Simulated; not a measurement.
**Single-point calculation, with input and output: Ce**

Ce (Cmcm, 2 atoms in the cell), computed with DFT, PBE, PAW with the program's default frozen-core files, scalar-relativistic, no spin polarisation.

The structure derives from an entry of the Crystallography Open Database. It belongs to a series of runs on one base structure; here: no spin polarisation, PAW files. Figures and captions count atoms from 1; the log counts them from 0 in places.

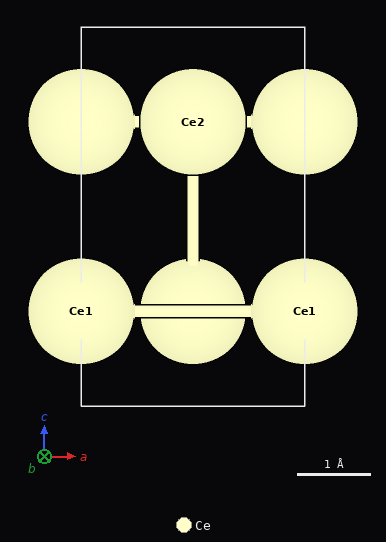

*The structure as given in the input (ball-and-stick view of the cell 2 times as large as that of the calculation, set on its symmetry axes, along the b axis; atoms are numbered from 1 in the order of the input).*

Near neighbours in the crystal (not all of them lie inside the picture): Ce has 4 Ce at 2.91 to 3.09 Å.

**Input**
```yaml
crystal:
  lattice:
    - [1.547, -3.0035, 0.0]
    - [1.547, 3.0035, 0.0]
    - [0.0, 0.0, 5.246]
  atoms:
    - { symbol: Ce, position: [0.895, 0.105, 0.25] }
    - { symbol: Ce, position: [0.105, 0.895, 0.75] }
kpoints:
  mp_grid: { grid: [12, 12, 6] }
scf:
  occupations: { method: fermi_dirac, width: 0.05 }
hamiltonian:
  xc: pbe
  pseudopotentials: { kind: paw }
output:
  forces: true
  stress: true
  eigenvalues: true
```

Hardware: 1 thread of Arm Neoverse V1, 24 GiB of memory available, shared host.

Run as:
```bash
dft run input.yaml --threads 1 --pin off --max-ram 3072MiB --backend cpu --events-out ev --progress --plain --runs-dir out
```

**Output**
```
band count auto-derived: 31 (N_el = 24.0; filled up to band 12; 16 by the electrons, moments and atoms)
Engine: dft, aarch64-unknown-linux-gnu
Pseudopotentials: kind: paw
Pseudopotential: Ce, paw, valence charge 12, recommended cutoff 420 eV (normal), Ce.paw
Functional definition: PBE
  parameter kappa = 0.804
  parameter beta = 0.06672455060314922
  exchange = pbe_x(kappa = kappa, mu = beta*pi^2/3)
  correlation = pbe_c(beta = beta)
Crystal: 2 atoms, lattice volume = 48.750 Å³
Basis set: ecut = 420 eV, 975 PW (Γ), exchange–correlation on 48×48×72 points (8 copies of the dense FFT grid, shifted against one another)
Bands: 31, of which v1, the nominal top of the filled ones, is band 12 counted from 1 (11 counted from 0)
Symmetry: 8 space group operations
Space group: Cmcm (ITA 63), of the structure as read, at distance tolerance 3.7e-5 Å
k-points: 172 of 864
Non-local potential: Ce, projectors of the file, l = 0: 3, l = 1: 2, l = 2: 2, l = 3: 3
PAW form: soft (Blöchl's): semilocal exchange-correlation on the pseudo side does not see the compensation charge
PAW one-centre angular grid: Ce, 590 points (default); XC on 64 Gauss nodes
Initial density: superposition of atomic densities (neutral atoms: chi_scale 0, normalization atom), corrected by the library's trained network
Initial wavefunctions: pseudopotential atomic-orbital guess
Functional: x = pbe(κ = 0.804, μ = 0.2195149727645171), c = pbe(β = 0.06672455060314922)
SCF iter   1: F=—  HF=-13151.102719 eV  |F-HF|=—  |Δ(HF+E_count)|=         —  Δρ=1.63e-2  dr2=9.86e-2  ethr=1.77e-3  ⟨swp⟩=6.0  Hψ=25948  notcnv=0  defer=2
preconditioner: auto → Kerker (q_TF=auto, 2.424 Å⁻¹)  [metal: Δε(μ)=0.003 eV  Ē_g=12.629 eV  σ=0.050 eV  W_gap=0.01  n_scr=14 (ndim 8)  ℏωp=23.8 eV  f_vac=0.006  D(μ)=4.74/eV (n_scr^D=56)]
SCF iter   2: F=—  HF=-13151.098250 eV  |F-HF|=—  |Δ(HF+E_count)|=   4.47e-3  Δρ=9.21e-3  dr2=3.24e-2  ethr=4.11e-4  ⟨swp⟩=2.0  Hψ=9295  notcnv=0  defer=201
SCF iter   3: F=—  HF=-13151.095997 eV  |F-HF|=—  |Δ(HF+E_count)|=   2.25e-3  Δρ=8.42e-4  dr2=1.95e-4  ethr=1.35e-4  ⟨swp⟩=2.1  Hψ=7757  notcnv=0  defer=284
SCF iter   4: F=—  HF=-13151.095999 eV  |F-HF|=—  |Δ(HF+E_count)|=   1.86e-6  Δρ=2.37e-4  dr2=1.91e-5  ethr=8.11e-7  ⟨swp⟩=2.1  Hψ=7513  notcnv=0  defer=284
SCF iter   5: F=—  HF=-13151.095997 eV  |F-HF|=—  |Δ(HF+E_count)|=   1.49e-6  Δρ=9.38e-5  dr2=2.88e-6  ethr=7.97e-8  ⟨swp⟩=2.0  Hψ=6451  notcnv=0  defer=284
SCF iter   6: F=—  HF=-13151.095997 eV  |F-HF|=—  |Δ(HF+E_count)|=   1.44e-7  Δρ=2.83e-5  dr2=2.61e-7  ethr=1.20e-8  ⟨swp⟩=2.2  Hψ=6709  notcnv=0  defer=284
SCF iter   7: F=-13151.095997 eV  HF=-13151.095997 eV  |F-HF|=2.24e-9  |Δ(HF+E_count)|=   2.73e-8  Δρ=5.91e-6  dr2=8.85e-9  ethr=4.17e-10  ⟨swp⟩=9.2  Hψ=23458  notcnv=0
SCF 1 converged in 7 iterations: F = -13151.095997 eV  dr2 = 8.85e-9
  greatest PAW one-centre occupation: 0.979 electrons in one spin orbital (limit 2), on the Ce atom at site 1 (counted from 0), in its partial waves of l = 0
SCF converged after 7 iterations
Free energy (F): -13151.095997 eV
Harris-Foulkes:  -13151.095997 eV  (|F-HF|=2.24e-9)
Internal energy: -13151.052626 eV  (E = F + TS)
E sigma→0 (E₀):  -13151.074312 eV
Entropy (-TS):   -0.043371 eV (-21.685 meV/atom)
Fermi energy:    17.734074 eV
--- Per-component energies (eV) ---
  E_band       = 76.718359
  E_kinetic    = 753.825691
  E_local      = -547.924239  (includes V_loc(G=0)·N_el)
  E_nonlocal   = -83.281874
  E_hartree    = 192.693658
  E_xc         = -450.837945
  E_vxc        = -501.940187  (∫ρ·V_xc dr)
  E_paw        = -10957.171635  (= ΣΔE_a)
  E_vpaw       = 70.652562  (= ΣTr[D̂ρ^β])
  E_aug_tail   = 0.000000  (compensation charges beyond the density's cutoff)
  E_ewald      = -2058.356282
  E_smearing   = -0.043371  (= −TS)
  E_closure    = 0.000000  (closes the sum)
  Σ components = -13151.095997   (vs F -13151.095997, Δ=0.00e0)
--- Forces (eV/Å), atoms counted from 1 ---
  atom   1  Ce     0.00000000    -0.14984716     0.00000000
  atom   2  Ce     0.00000000     0.14984716     0.00000000
  max |Σ_I F_I| component: 2.78e-17 eV/Å
--- Stress (GPa, compression-positive) ---
        3.370422       0.000000       0.000000
        0.000000       3.253857       0.000000
        0.000000       0.000000       3.112080
  P = ⅓ Tr σ = 3.2455 GPa (32.455 kbar)
--- Band table (eV; the first three rows and the last of 172) ---
  k-point 0: bands = ["-17.1127", "-16.2353", "-1.6174", "1.3390", "2.0175", "2.1066", "2.3583", "2.5333", "15.2623", "15.7789", "17.5718", "17.7676", "17.7703", "17.8861", "18.0936", "18.4663", "18.5141", "18.5216", "18.6308", "18.7508", "18.8227", "18.9406", "18.9521", "19.1270", "19.1303", "19.3178", "20.7302", "20.7704", "21.3145", "21.7820", "23.1118"]
  k-point 1: bands = ["-17.0599", "-16.3012", "-1.3941", "1.3087", "1.9886", "2.1234", "2.2676", "2.3414", "15.5499", "15.8045", "17.6313", "17.7026", "17.7561", "17.8998", "18.1729", "18.4734", "18.4793", "18.4941", "18.6812", "18.7264", "18.9055", "18.9321", "18.9441", "19.1269", "19.1366", "19.2778", "20.4987", "20.9644", "21.2217", "21.4816", "23.4556"]
  k-point 2: bands = ["-16.9120", "-16.4752", "-0.7707", "0.9730", "1.8641", "1.9134", "2.1694", "2.2952", "15.9029", "16.0047", "17.5701", "17.7043", "17.8382", "17.9262", "18.3605", "18.4293", "18.4341", "18.5676", "18.6864", "18.8632", "18.9012", "19.0236", "19.0313", "19.1292", "19.1654", "19.3162", "20.1236", "20.5245", "20.9161", "22.0096", "22.3495"]
  k-point 171: bands = ["-16.3680", "-16.3680", "-1.2496", "-1.2496", "1.5134", "1.5134", "1.8471", "1.8471", "15.4378", "15.4378", "16.5521", "16.5521", "18.4109", "18.4109", "18.5277", "18.5277", "18.6399", "18.6399", "18.6810", "18.6810", "18.7263", "18.7263", "18.8397", "18.8397", "18.9049", "18.9049", "23.0979", "23.0979", "24.1435", "24.1435", "26.4146"]
```

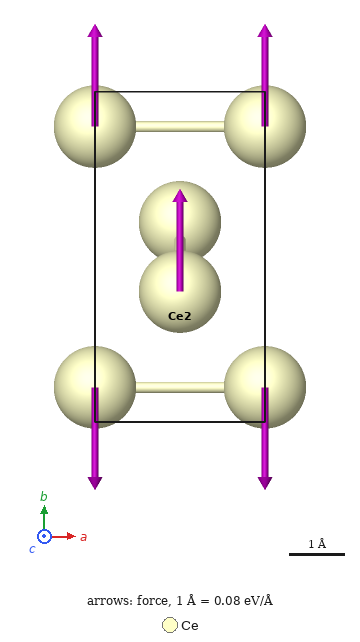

*Forces on the atoms as pink arrows (ball-and-stick view of the cell 2 times as large as that of the calculation, set on its symmetry axes, along the c axis; atoms are numbered from 1 in the order of the input).*

The largest act on Ce1, Ce2 (0.15 eV/Å). The geometry is not a stationary point of this energy.

**Results in brief**

| quantity | value |
| --- | --- |
| outcome | converged |
| space group (tolerance 0.01 Å) | Cmcm (63) |
| electrons treated | 24 |
| free energy | −13151.0960 eV |
| Fermi energy | 17.734 eV |
| pressure | 3.25 GPa |
| largest force (length of the vector) | 0.150 eV/Å |
| wall time | 13 s |
| peak memory | 0.47 GiB |

The f shell of Ce is treated without spin polarisation, U or localised f states, so volume, moduli and energies can differ much from those of the real material.
